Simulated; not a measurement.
# BP: filled and empty states in two spectra

BP (space group F4̄3m, No. 216), with a = 4.538 Å. Computed with PBEsol (a plane-wave cutoff of 420 eV and 10 × 10 × 10 k-points); the density of states was taken on 18 × 18 × 18 k-points. Each shell's density of states is weighted with its atomic cross section and its angular factor (linearly polarised light, analyser at 0°) and broadened (Gaussian of 0.6 eV, Lorentzian of 0.1 eV growing by 0.03 eV per eV of depth). The inverse spectrum is the broadened density of empty states without matrix elements.

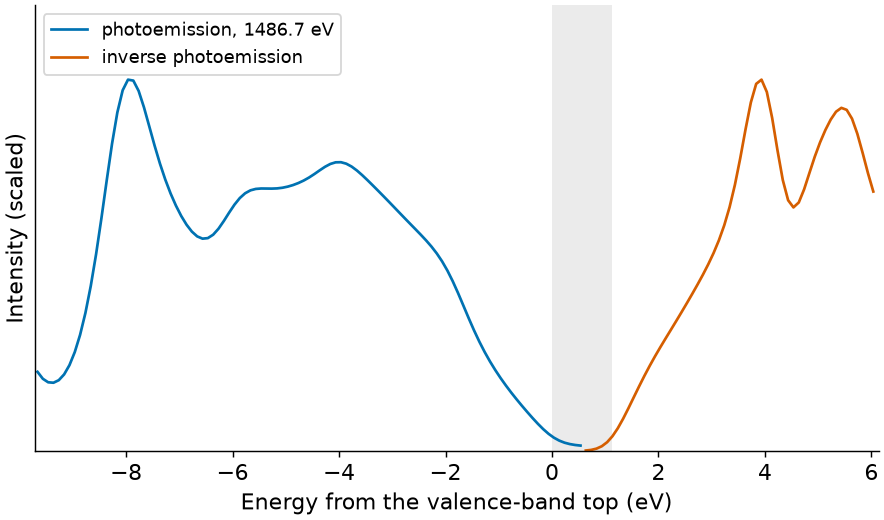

The levels leave a gap of 1.1 eV (shaded). Read at a tenth of each curve's maximum in the plot, the two spectra stand 1.8 eV apart: the photoemission edge lies 0.4 eV below the highest filled state and the inverse spectrum sets in 0.3 eV above the lowest empty state, since few states lie there. By the density of states the highest filled states are a mix of B 2p (52 %) and P 3p (44 %). Weighted with their cross sections, the filled states in the plot are a mix of P 3p (57 %), P 3s (29 %) and B 2s (13 %).

PBEsol as a rule gives too small a gap.

The run (SCF, bands and DOS, PBEsol, BP, 2 atoms, k-mesh 10×10×10, cutoff 420 eV, dense mesh 18×18×18) took 4 s on 2 threads of Arm Neoverse V1, shared host.
